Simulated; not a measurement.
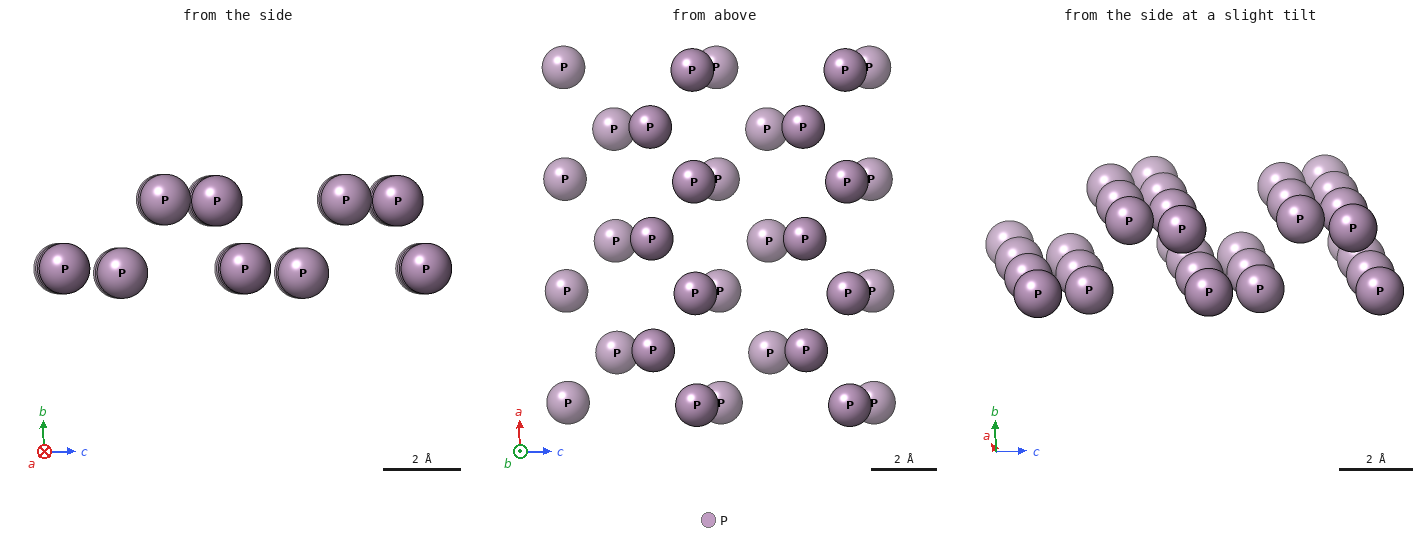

A spheres-only picture of a periodic sheet, seen from the side, from above and from the side at a slight tilt. The surface normal points up in side views; the vacuum is left out. 3×2 cells are drawn in the plane, with atoms at the edges repeated.

The cell holds 4 P.

> What height do the atoms span?

About 1.9 Å from the lowest to the highest atom.

> How are the atomic planes stacked?

Two planes: P / P.

Origin of the cell: a structure listed in the Materials Project. The cell was then strained or its atoms displaced on purpose. A calculation with the program used it as input.

At this level of theory the run's own cell isn't at rest (forces up to 6.7 eV/Å), so its distances can differ from those at equilibrium, the more so the softer the solid.

The r2SCAN single point behind this (4 atoms in its input) took 79 s on one thread of Arm Neoverse V1, with a peak memory of 1.4 GiB. The host was shared, so the time is rough. The program was a development build.
